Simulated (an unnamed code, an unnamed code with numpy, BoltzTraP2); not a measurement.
# Rb2Te: band edges, effective masses and transport, part 2 of 2

Wanted: the gap, valleys, effective masses and constant-relaxation-time transport of Rb2Te.

unnamed code; DFT LDA, scalar-relativistic, plane waves, PAW.

So far, gap on the ground-state mesh (eV): step 2 (a first look on a coarse mesh) 1.65; step 3 (relaxation) 1.80; step 5 (tighter thresholds) 1.81. The relaxed cell has a = 8.264 Å (conventional setting).

## 7. Curvature at the band edges

The curvature is taken from levels at small steps around each extremum, in 13 directions and at two step lengths.

The input, input.yaml:

```yaml
crystal:
  lattice:
    - [0.0, 4.1321133754, 4.1321133754]
    - [4.1321133754, 0.0, 4.1321133754]
    - [4.1321133754, 4.1321133754, 0.0]
  atoms:
    - { symbol: Rb, position: [0.25, 0.25, 0.25] }
    - { symbol: Rb, position: [0.75, 0.75, 0.75] }
    - { symbol: Te, position: [0.0, 0.0, 0.0] }
kpoints:
  mp_grid: { grid: [6, 6, 6] }
hamiltonian:
  xc: lda
scf:
  occupations: { method: gaussian, width: 0.01 }
  n_extra_bands: 9
output:
  eigenvalues: true
  eigenstates:
    kpoints:
      - [0.0, 0.0, 0.0]
      - [0.0, 0.00526117, 0.00526117]
      - [0.00526117, 0.0, 0.00526117]
      - [0.00526117, 0.00526117, 0.0]
      - [0.003720209, 0.003720209, 0.007440418]
      - [-0.003720209, 0.003720209, 0.0]
      - [0.003720209, 0.007440418, 0.003720209]
      - [-0.003720209, 0.0, 0.003720209]
      [... 151 more points cut here ...]
checkpoint:
  read: start.run
  write: ck
  compress: false
  write_wavefunctions: false
  write_every: 100000
```

Run with:

```console
$ dft run input.yaml --threads 2 --pin off --max-ram 5120MiB --backend cpu --events-out ev --progress --plain --runs-dir out
```

Numbers of over 12 decimals in the logs are rounded to 6 here.

Output:

```text
[...]
Crystal: 3 atoms, lattice volume = 141.106 Å³
Basis set: ecut = 420 eV, 2733 PW (Γ)
Bands: 26, of which v1, the nominal top of the filled ones, is band 17 counted from 1 (16 counted from 0)
Symmetry: 48 space group operations
[...]
k-points: 16 of 216
[...]
SCF iter   2: F=-13171.767103 eV  HF=-13171.767103 eV  |F-HF|=7.28e-12  |Δ(HF+E_count)|=   1.09e-6  Δρ=7.05e-8  dr2=3.69e-12  ethr=1.00e-12  ⟨swp⟩=6.2  Hψ=1780  notcnv=0
SCF 1 converged in 2 iterations: F = -13171.767103 eV  dr2 = 3.69e-12
[...]
SCF converged after 2 iterations
Free energy (F): -13171.767103 eV
[...]
Internal energy: -13171.767103 eV  (E = F + TS)
E sigma→0 (E₀):  -13171.767103 eV
Fermi energy:    4.133438 eV
[...]
--- Band table (eV; the first three rows and the last of 16) ---
  k-point 0: bands = [... 13 lower, -5.5185, 2.9114, 2.9114, 2.9114, 5.0368, 7.4449, 7.4449, 9.7225, ... 5 higher]
  k-point 1: bands = [... 13 lower, -5.4253, 2.7334, 2.9564, 2.9564, 5.5937, 7.5073, 7.5073, 9.0397, ... 5 higher]
  k-point 2: bands = [... 13 lower, -5.2661, 2.5643, 3.0493, 3.0493, 6.5316, 7.7040, 7.7040, 8.0565, ... 5 higher]
  k-point 15: bands = [... 13 lower, -5.1408, 2.5101, 2.9744, 3.2227, 6.1509, 7.4431, 8.1974, 8.8243, ... 5 higher]
```

Run time: 12 s. Hardware: 2 threads of Arm Neoverse V1, shared host; peak memory 0.51 GiB; 24 s of CPU time.

Numbers from this step:

```
gap                             : 1.807 eV
least direct gap at the extrema : 2.125 eV
```

Principal masses from central differences at 0.008 and 0.03 1/Å; none where several bands meet, where no mass tensor could be fitted or where the gap at the point is too small for a parabola. Band extrema:

| band | point | k1 | k2 | k3 | valleys in the zone | degeneracy | E - E_VBM (eV) | direct gap there (eV) | m1 (m_e) | m2 (m_e) | m3 (m_e) | DOS mass of one valley (m_e) | conductivity mass (m_e) | non-parabolicity (1/eV) |
| --- | --- | --- | --- | --- | --- | --- | --- | --- | --- | --- | --- | --- | --- | --- |
| conduction | Γ | 0 | 0 | 0 | 1 | 1 | 1.807 | 2.125 | 0.277 | 0.277 | 0.277 | 0.277 | 0.277 | - |
| conduction | X | 0 | -0.5 | -0.5 | 3 | 1 | 2.805 | 2.805 | 0.623 | 1.57 | 1.57 | 1.16 | 1.04 | - |
| valence | X | 0 | -0.5 | -0.5 | 3 | 2 | 0 | 2.805 | - | - | - | - | - | - |

Cartesian directions of the cell. Directional masses, by row:

| band | point | branch from the edge | offset from the edge (eV) | m along 100 (m_e) | m along 010 (m_e) | m along 001 (m_e) | m along 110 (m_e) | m along 101 (m_e) | m along 011 (m_e) | m along 111 (m_e) |
| --- | --- | --- | --- | --- | --- | --- | --- | --- | --- | --- |
| conduction | Γ | 1 | 0 | 0.277 | 0.277 | 0.277 | 0.277 | 0.277 | 0.277 | 0.277 |
| conduction | X | 1 | 0 | 0.623 | 1.58 | 1.58 | 0.892 | 0.892 | 1.57 | 1.04 |
| valence | X | 1 | 0 | 2.95 | 23 | 23 | 5.22 | 5.22 | 7.69 | 5.01 |
| valence | X | 2 | 0 | 2.95 | 0.837 | 0.837 | 1.31 | 1.31 | 0.903 | 1.18 |

The band alignment (eV, zero at the valence-band maximum):

|  | energy (eV) |
| --- | --- |
| conduction Γ | 1.81 |
| conduction X | 2.81 |
| valence X | 0.00 |
| valence X | 0.00 |

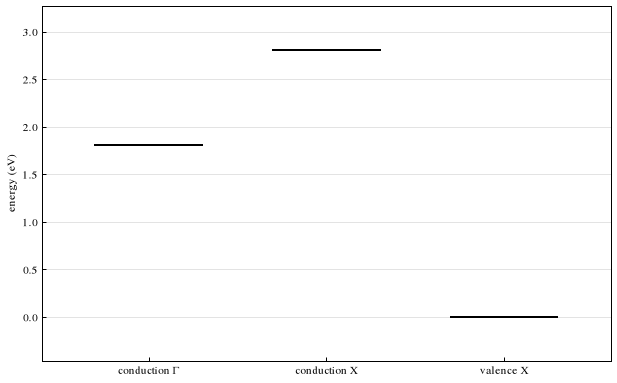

Band alignment.

The refined gap is 1.807 eV, within a few meV of the value on the ground-state mesh. Spin–orbit coupling is left out, and with these heavy atoms it can move the edges and change the masses.

## 8. Transport from the interpolated bands

The bands are interpolated by star functions and summed on a fine mesh. With rigid bands and one relaxation time τ, the Seebeck coefficient is free of τ and the conductivities scale with it.

This step: DFT LDA, scalar-relativistic, plane waves, PAW (unnamed code with numpy post-processing).

This step gave:

- hole density-of-states mass at 300 K: 17 m_e, all valleys
- electron density-of-states mass at 300 K: 0.281 m_e, all valleys; rough where light
- gap used: 1.807 eV

Rigid bands, constant relaxation time; rows that the mesh does not resolve are left out; x, y and z agree. Transport, by row, the first 40 of 47 rows:

| T (K) | doping (cm^-3, + holes) | mu - E_VBM (eV) | S x (uV/K) | sigma/tau x (1/(Ω m s)) | kappa_e/tau x (W/(m K s)) | S² sigma/tau x (W/(m K² s)) | R_H, B along z (cm³/C) | Lorenz number (1e-8 V²/K²) | conductivity mass (m_e) | minority/majority carriers | mean S with tau ~ 1/DOS (uV/K) |
| --- | --- | --- | --- | --- | --- | --- | --- | --- | --- | --- | --- |
| 300 | -1.00e21 | 2.778 | -14.2 | 5.75e19 | 4.39e14 | 1.17e10 | -0.00626 | 2.54 | 0.49 | 3.80e-47 | 38.4 |
| 300 | -3.00e20 | 2.316 | -20.6 | 2.30e19 | 1.67e14 | 9.74e9 | -0.0208 | 2.43 | 0.368 | 7.40e-39 | -10.3 |
| 300 | -1.00e20 | 2.067 | -40.8 | 8.76e18 | 6.19e13 | 1.46e10 | -0.0623 | 2.36 | 0.322 | 3.30e-34 | -19.1 |
| 300 | -3.00e19 | 1.924 | -85 | 2.81e18 | 1.85e13 | 2.03e10 | -0.208 | 2.2 | 0.301 | 2.80e-31 | -51 |
| 300 | -1.00e19 | 1.855 | -150.1 | 9.58e17 | 5.85e12 | 2.16e10 | -0.626 | 2.03 | 0.294 | 1.20e-29 | -107.8 |
| 300 | -3.00e18 | 1.808 | -239.9 | 2.91e17 | 1.68e12 | 1.67e10 | -2.09 | 1.93 | 0.291 | 2.50e-28 | -193.6 |
| 300 | -1.00e18 | 1.775 | -330.2 | 9.74e16 | 5.52e11 | 1.06e10 | -6.27 | 1.89 | 0.289 | 2.70e-27 | -282.3 |
| 300 | -1.00e17 | 1.714 | -526.5 | 9.76e15 | 5.47e10 | 2.71e9 | -62.7 | 1.87 | 0.289 | 2.90e-25 | -478 |
| 300 | 1.00e17 | 0.2527 | 1015 | 5.27e14 | 2.05e9 | 5.43e8 | 85.7 | 1.29 | 5.34 | 2.90e-25 | 1007 |
| 300 | 1.00e18 | 0.1931 | 816.3 | 5.27e15 | 2.05e10 | 3.51e9 | 8.57 | 1.29 | 5.34 | 2.90e-27 | 808.5 |
| 300 | 3.00e18 | 0.1647 | 721.6 | 1.58e16 | 6.14e10 | 8.24e9 | 2.86 | 1.29 | 5.34 | 3.20e-28 | 713.9 |
| 300 | 1.00e19 | 0.1336 | 617.9 | 5.27e16 | 2.05e11 | 2.01e10 | 0.858 | 1.29 | 5.34 | 2.90e-29 | 610.1 |
| 300 | 3.00e19 | 0.105 | 523.2 | 1.58e17 | 6.15e11 | 4.33e10 | 0.286 | 1.3 | 5.35 | 3.20e-30 | 515.5 |
| 300 | 1.00e20 | 0.0735 | 419.4 | 5.26e17 | 2.06e12 | 9.25e10 | 0.086 | 1.3 | 5.36 | 2.80e-31 | 411.8 |
| 300 | 3.00e20 | 0.0438 | 324.8 | 1.57e18 | 6.22e12 | 1.66e11 | 0.0288 | 1.32 | 5.39 | 3.00e-32 | 317.5 |
| 300 | 1.00e21 | 0.0082 | 221.3 | 5.13e18 | 2.13e13 | 2.51e11 | 0.00883 | 1.39 | 5.5 | 2.30e-33 | 214.9 |
| 600 | -1.00e21 | 2.745 | -30.8 | 5.61e19 | 8.98e14 | 5.32e10 | -0.00641 | 2.67 | 0.502 | 3.50e-23 | 38 |
| 600 | -3.00e20 | 2.31 | -41 | 2.28e19 | 3.23e14 | 3.84e10 | -0.0208 | 2.36 | 0.37 | 5.20e-19 | -18.1 |
| 600 | -1.00e20 | 2.058 | -79 | 8.62e18 | 1.14e14 | 5.39e10 | -0.0625 | 2.2 | 0.327 | 2.00e-16 | -42 |
| 600 | -3.00e19 | 1.905 | -148.4 | 2.74e18 | 3.30e13 | 6.03e10 | -0.208 | 2.01 | 0.309 | 1.30e-14 | -100.2 |
| 600 | -1.00e19 | 1.818 | -229.9 | 9.31e17 | 1.07e13 | 4.92e10 | -0.626 | 1.91 | 0.303 | 2.10e-13 | -177.2 |
| 600 | -3.00e18 | 1.745 | -328.4 | 2.81e17 | 3.15e12 | 3.03e10 | -2.09 | 1.86 | 0.3 | 2.90e-12 | -273.9 |
| 600 | -1.00e18 | 1.685 | -421.5 | 9.40e16 | 1.04e12 | 1.67e10 | -6.26 | 1.85 | 0.3 | 2.80e-11 | -366.5 |
| 600 | -1.00e17 | 1.564 | -619.2 | 9.41e15 | 1.04e11 | 3.61e9 | -62.6 | 1.84 | 0.299 | 2.80e-9 | -563.9 |
| 600 | 1.00e17 | 0.5469 | 1069 | 4.46e14 | 3.04e9 | 5.10e8 | 96.9 | 1.14 | 6.32 | 2.80e-9 | 1075 |
| 600 | 1.00e18 | 0.4278 | 870.6 | 4.46e15 | 3.04e10 | 3.38e9 | 9.69 | 1.14 | 6.32 | 2.80e-11 | 876.7 |
| 600 | 3.00e18 | 0.371 | 776 | 1.34e16 | 9.13e10 | 8.06e9 | 3.23 | 1.14 | 6.32 | 3.20e-12 | 782 |
| 600 | 1.00e19 | 0.3087 | 672.2 | 4.46e16 | 3.04e11 | 2.01e10 | 0.969 | 1.14 | 6.32 | 2.80e-13 | 678.3 |
| 600 | 3.00e19 | 0.2518 | 577.5 | 1.34e17 | 9.13e11 | 4.46e10 | 0.323 | 1.14 | 6.32 | 3.20e-14 | 583.6 |
| 600 | 1.00e20 | 0.1891 | 473.8 | 4.45e17 | 3.05e12 | 9.99e10 | 0.097 | 1.14 | 6.33 | 2.80e-15 | 480 |
| 600 | 3.00e20 | 0.1311 | 379.1 | 1.33e18 | 9.17e12 | 1.91e11 | 0.0324 | 1.15 | 6.36 | 3.10e-16 | 385.6 |
| 600 | 1.00e21 | 0.0647 | 275.2 | 4.37e18 | 3.09e13 | 3.31e11 | 0.00983 | 1.18 | 6.45 | 2.50e-17 | 282.9 |
| 900 | -3.00e20 | 2.3 | -61.7 | 2.25e19 | 4.65e14 | 8.54e10 | -0.0209 | 2.3 | 0.376 | 2.70e-12 | -27 |
| 900 | -1.00e20 | 2.042 | -112.5 | 8.43e18 | 1.58e14 | 1.07e11 | -0.0627 | 2.09 | 0.334 | 2.20e-10 | -66.2 |
| 900 | -3.00e19 | 1.872 | -193.8 | 2.66e18 | 4.61e13 | 1.00e11 | -0.209 | 1.93 | 0.318 | 6.60e-9 | -139.2 |
| 900 | -1.00e19 | 1.763 | -280.8 | 9.02e17 | 1.51e13 | 7.11e10 | -0.627 | 1.86 | 0.313 | 8.10e-8 | -223.4 |
| 900 | -3.00e18 | 1.661 | -381.7 | 2.72e17 | 4.50e12 | 3.96e10 | -2.09 | 1.84 | 0.311 | 1.00e-6 | -323.2 |
| 900 | -1.00e18 | 1.573 | -475.5 | 9.08e16 | 1.50e12 | 2.05e10 | -6.27 | 1.83 | 0.31 | 9.40e-6 | -416.7 |
| 900 | -1.00e17 | 1.394 | -673.3 | 9.10e15 | 1.51e11 | 4.13e9 | -62.6 | 1.85 | 0.31 | 9.50e-4 | -614.5 |
| 900 | 1.00e17 | 0.854 | 1042 | 4.01e14 | 4.61e10 | 4.36e8 | 60.4 | 12.8 | 7.03 | 9.50e-4 | - |

Mean of the diagonal. The Seebeck coefficient by p-type doping:

| p-type doping (cm^-3) | 300 K (μV/K) | 600 K (μV/K) | 900 K (μV/K) |
| --- | --- | --- | --- |
| 1.0e17 | 1015 | 1069 | 1042 |
| 1.0e18 | 816 | 871 | 894 |
| 3.0e18 | 722 | 776 | 800 |
| 1.0e19 | 618 | 672 | 697 |
| 3.0e19 | 523 | 578 | 602 |
| 1.0e20 | 419 | 474 | 498 |
| 3.0e20 | 325 | 379 | 403 |
| 1.0e21 | 221 | 275 | 299 |

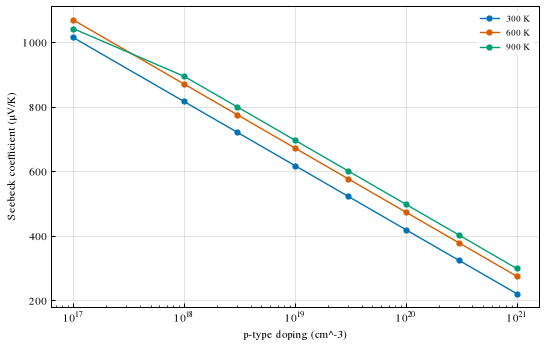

Seebeck coefficient against p-type doping.

The density of states has structure finer than the step of the table below, so its rows give means over 0.25 eV, whole bins alone (the curve runs from -1.5 to 3.3 eV). Peaks (eV: height): -0.660: 12.0, -0.220: 18.1.

Table of density of states by energy, zero at the valence-band maximum; means over each step:

| energy (eV) | density of states (states/eV/cell) |
| --- | --- |
| -1.25 | 0 |
| -1.00 | 0.258 |
| -0.75 | 5.13 |
| -0.50 | 3.30 |
| -0.25 | 9.52 |
| 0.00 | 5.78 |
| 0.25 | 0 |
| 0.50 | 0 |
| 0.75 | 0 |
| 1.00 | 0 |
| 1.25 | 0 |
| 1.50 | 0 |
| 1.75 | 0.00675 |
| 2.00 | 0.0702 |
| 2.25 | 0.127 |
| 2.50 | 0.190 |
| 2.75 | 0.457 |
| 3.00 | 2.40 |

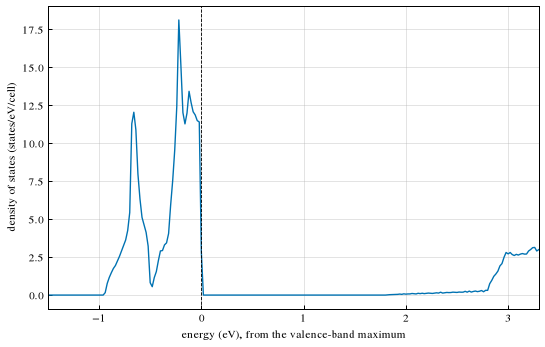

Density of states against energy.

Settings: bands on 12×12×12 points, 491 star functions (5 a point), sums on 77×77×77; no shift of the gap.

The thermal density-of-states mass of electrons, 0.28 mₑ, agrees with 0.28 mₑ from the curvature and the valley count.

## 9. The same bands in BoltzTraP2

A public code on the same bands checks the own sums.

This step: DFT LDA, scalar-relativistic, plane waves, PAW; rigid bands, constant relaxation time (BoltzTraP2 26.3.1).

Run with:

```console
$ btp2 -vv -n 2 interpolate -m 5 -e -0.1 -E 0.1 boltztrap.boltztrap
$ btp2 -vv -n 2 integrate interpolation.bt2 300:1000:300
```

Output:

```text
[... loader messages cut ...]
INFO    │ successfully loaded a VASP calculation
INFO    │ Fermi energy: 0.151901
INFO    │ Number of independent second-order linear response tensors: 1
INFO    │ Nvalence (before BANDANA) = 34.0
INFO    │ BANDANA output
INFO    │ 14 0.084213 0.106992 True
INFO    │ 15 0.100562 0.118698 True
INFO    │ 16 0.106992 0.118698 True
INFO    │ 17 0.185100 0.260695 True
INFO    │ Nvalence (after BANDANA chops off low and high lying bands) = 6.0
INFO    │ there are 72 irreducible k points in the input
INFO    │ 360 irreducible k points have been requested
INFO    │ 48 unique rotations
INFO    │ 17280 total k points in the sphere
INFO    │ 469 irreducible k points have been generated
INFO    │ the interpolation took 0.0548 s
INFO    │ about to save the results to <dir>
INFO    │ saving the results took 0.0258 s
INFO    │ successfully loaded a BT2 calculation
INFO    │ Fermi energy: 0.151901
INFO    │ sucessfully loaded interpolation.bt2
INFO    │ rebuilding the bands took 0.161 s
INFO    │ computing the DOS took 0.0978 s
INFO    │ smoothing the DOS took 0.000624 s
INFO    │ Temperatures: [300. 600. 900.]
INFO    │ Fermi level from DFT: 0.151901
INFO    │ Refined Fermi level: 0.151781
INFO    │ Intrinsic chemical potential for each T: [0.15178136 0.15178136 0.15178136]
INFO    │ Chemical potentials: [0.11053534 0.11100943 0.11148353 0.11195762 0.11243171 0.1129058
INFO    │  ...
INFO    │ computing the FD moments took 0.0701 s
INFO    │ trace output file: interpolation.trace
INFO    │ conductivity/seebeck output file: interpolation.condtens
INFO    │ Hall coefficient output file: interpolation.halltens
INFO    │ JSON output file: interpolation.btj
```

Wall time 3.9 s (2 threads); peak memory 0.53 GiB.

Resolved: 1.6 or more steps of the interpolation mesh to the thermal or Fermi wavevector, and some 400 points in the thermal shell; interpolated between the rows of .condtens and .halltens to the stated doping; x, y and z agree. Transport, by row:

| T (K) | doping (cm^-3, + holes) | mu - E_VBM (eV) | S x (uV/K) | sigma/tau x (1/(Ω m s)) | kappa_e/tau x (W/(m K s)) | R_H xyz, B along z (cm³/C) | resolved by the mesh |
| --- | --- | --- | --- | --- | --- | --- | --- |
| 300 | -1.00e21 | 2.779 | -26.8 | 5.82e19 | 4.29e14 | -0.00615 | yes |
| 300 | -3.00e20 | 2.315 | -15.5 | 2.18e19 | 1.79e14 | -0.022 | no |
| 300 | -1.00e20 | 2.066 | -39.5 | 8.42e18 | 6.56e13 | -0.0649 | no |
| 300 | -3.00e19 | 1.925 | -88.1 | 2.90e18 | 1.78e13 | -0.201 | no |
| 300 | -1.00e19 | 1.856 | -150.6 | 9.40e17 | 6.06e12 | -0.639 | no |
| 300 | -1.00e18 | 1.775 | -327.5 | 9.61e16 | 5.63e11 | -6.36 | no |
| 300 | 1.00e18 | 0.1936 | 815 | 5.28e15 | 2.07e10 | 8.62 | yes |
| 300 | 1.00e19 | 0.134 | 616.6 | 5.28e16 | 2.09e11 | 0.862 | yes |
| 300 | 3.00e19 | 0.1055 | 522 | 1.58e17 | 6.26e11 | 0.287 | yes |
| 300 | 1.00e20 | 0.0739 | 418.3 | 5.26e17 | 2.09e12 | 0.0864 | yes |
| 300 | 3.00e20 | 0.0442 | 323.8 | 1.57e18 | 6.32e12 | 0.0289 | yes |
| 300 | 1.00e21 | 0.0085 | 220.7 | 5.13e18 | 2.16e13 | 0.00886 | yes |
| 600 | -1.00e21 | 2.745 | -32.5 | 5.58e19 | 9.02e14 | -0.00644 | yes |
| 600 | -3.00e20 | 2.31 | -41 | 2.27e19 | 3.26e14 | -0.0209 | yes |
| 600 | -1.00e20 | 2.058 | -78.6 | 8.59e18 | 1.14e14 | -0.0627 | no |
| 600 | -3.00e19 | 1.905 | -148.7 | 2.76e18 | 3.27e13 | -0.207 | no |
| 600 | -1.00e19 | 1.819 | -231.1 | 9.32e17 | 1.06e13 | -0.625 | yes |
| 600 | -1.00e18 | 1.685 | -422.3 | 9.37e16 | 1.05e12 | -6.28 | yes |
| 600 | 1.00e18 | 0.4281 | 870.2 | 4.46e15 | 3.03e10 | 9.72 | yes |
| 600 | 1.00e19 | 0.309 | 671.9 | 4.46e16 | 3.05e11 | 0.972 | yes |
| 600 | 3.00e19 | 0.2521 | 577.2 | 1.34e17 | 9.16e11 | 0.324 | yes |
| 600 | 1.00e20 | 0.1894 | 473.4 | 4.45e17 | 3.06e12 | 0.0974 | yes |
| 600 | 3.00e20 | 0.1314 | 378.7 | 1.33e18 | 9.20e12 | 0.0325 | yes |
| 600 | 1.00e21 | 0.0649 | 275 | 4.37e18 | 3.09e13 | 0.00986 | yes |
| 900 | -1.00e21 | 2.704 | -47.5 | 5.39e19 | 1.30e15 | -0.00664 | yes |
| 900 | -3.00e20 | 2.3 | -62.2 | 2.25e19 | 4.66e14 | -0.0209 | yes |
| 900 | -1.00e20 | 2.042 | -112.2 | 8.42e18 | 1.59e14 | -0.0628 | yes |
| 900 | -3.00e19 | 1.873 | -193.7 | 2.67e18 | 4.60e13 | -0.208 | yes |
| 900 | -1.00e19 | 1.763 | -281.1 | 9.03e17 | 1.50e13 | -0.625 | yes |
| 900 | -1.00e18 | 1.574 | -475.8 | 9.09e16 | 1.49e12 | -6.26 | yes |
| 900 | 1.00e18 | 0.6758 | 894.3 | 3.92e15 | 3.53e10 | 9.53 | yes |
| 900 | 1.00e19 | 0.4971 | 696.3 | 3.92e16 | 3.20e11 | 0.956 | yes |
| 900 | 3.00e19 | 0.4118 | 601.6 | 1.18e17 | 9.60e11 | 0.319 | yes |
| 900 | 1.00e20 | 0.318 | 497.8 | 3.92e17 | 3.20e12 | 0.0956 | yes |
| 900 | 3.00e20 | 0.2316 | 403 | 1.17e18 | 9.61e12 | 0.0319 | yes |
| 900 | 1.00e21 | 0.134 | 298.8 | 3.85e18 | 3.21e13 | 0.00954 | yes |

Where its mesh resolves the carriers it lies within 13 µV/K of the own sums, in the mean over directions.

## 10. Results

```
gap                                                      : 1.807 eV, indirect
valence-band maximum                                     : X
conduction-band minimum                                  : Γ
electron masses (mₑ)                                     : 0.277, 0.277, 0.277
hole valleys                                             : 3
hole masses along [100], from the top branch down (mₑ)   : 2.95, 2.95
hole masses along [111], from the top branch down (mₑ)   : 5.01, 1.18
Seebeck coefficient at 300 K, n-type 1e19 cm⁻³ (x, y, z) : -150, -150, -150 µV/K
Seebeck coefficient at 300 K, p-type 1e19 cm⁻³ (x, y, z) : 618, 618, 618 µV/K
```

**Reading.** Rb2Te has an indirect gap of 1.81 eV at this level, from X to Γ, with conductivity masses of 0.28 mₑ (from the curvature) for electrons and 5.3 mₑ (thermal average) for holes. The conduction valley is nearly isotropic. The valence top is 2-fold degenerate, so holes have several branches whose masses depend on direction. At 1e20 cm⁻³ and 300 K the power factor over τ is larger for holes, by a factor of 6.3; equal relaxation times are assumed, which favours heavy bands. BoltzTraP2 and the finer own interpolation differ by 0 µV/K in the median over 28 shared points, 13 at most. Between 1e17 and 1e18 cm⁻³ the Seebeck coefficient of holes falls by 198 µV/K, the (k/e) ln 10 = 198 µV/K a decade of a non-degenerate gas. At 300 K and 1e18 cm⁻³ the holes give a Lorenz number of 1.29e-8 V²/K², against 1.86e-8 for one parabolic band: bands that are flat along one direction or narrow against kT pull it down (1.49e-8 in two dimensions). Holes this heavy tend to trap themselves as small polarons, for which band transport fails. Semilocal functionals usually give gaps that are too small, and light masses that are too light along with them. Spin–orbit coupling is left out, which can shift and split bands of the heavier elements.

[Launcher and loader lines and one remark on files are left out of these logs.]

[Logs are printed without paths, hosts, clocks, repeated set-up lines and the standing remarks that a program may print on its own settings, such as how far it seeks lower states.]

[Hosts, paths, dates, database ids (printed as entryN), source tags and the programs' standing remarks are cut or masked in the printed files.]
